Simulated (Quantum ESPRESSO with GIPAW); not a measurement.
# Why O(1) and O(2) differ in the NMR of CaZnSi₂O₆

CaZnSi₂O₆ in the monoclinic space group C2/c. GIPAW with PBEsol, as programmed for Quantum ESPRESSO, gave the shielding tensors, after the atoms had been relaxed in the given cell. The method adds up four parts: the currents of the core electrons, of the valence electrons as smooth waves, and two corrections for what these waves miss close to the nucleus, one diamagnetic and one paramagnetic.

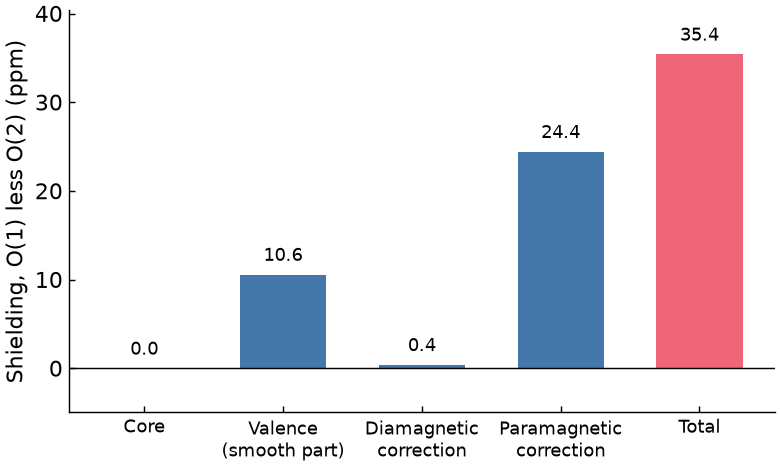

| site | neighbours | core | valence | diamagnetic corr. | paramagnetic corr. | shielding (ppm) |
| --- | --- | --- | --- | --- | --- | --- |
| O(2) | one Si, one Zn and one Ca at 1.60 to 2.32 Å | 270.5 | 34.2 | 17.8 | −192.0 | 130.5 |
| O(3) | one Si, two Zn and one Ca at 1.62 to 2.34 Å | 270.5 | 40.4 | 17.8 | −176.4 | 152.4 |
| O(1) | the bridge Si–O–Si (angle 135°) | 270.5 | 44.7 | 18.2 | −167.5 | 165.9 |

O(1) is shielded by 35.4 ppm more than O(2). Most of this, 24.4 ppm, comes from the paramagnetic correction. The core part is that of the free atom and so the same on both. Paramagnetic currents need empty states that the field can mix in, so they answer to bonding far more than diamagnetic ones do.

Unless a measurement is named, the values are calculated.

Wall times in the study that this comes from, which may hold more runs than are used here (PBEsol, CaZnSi2O6, 20 atoms, k-mesh 3×3×4, cutoff 55 Ry), all on 4 MPI ranks of Arm Neoverse V2, shared host:

| program | run | wall time |
| --- | --- | --- |
| Quantum ESPRESSO | SCF | 6.1 min |
| Quantum ESPRESSO's gipaw.x | NMR shieldings | 45 min |

Each time is that of one step. Some steps read the files of earlier runs, which need not all be listed here.

[This study's Quantum ESPRESSO runs used a patched development version (8.0dev).]
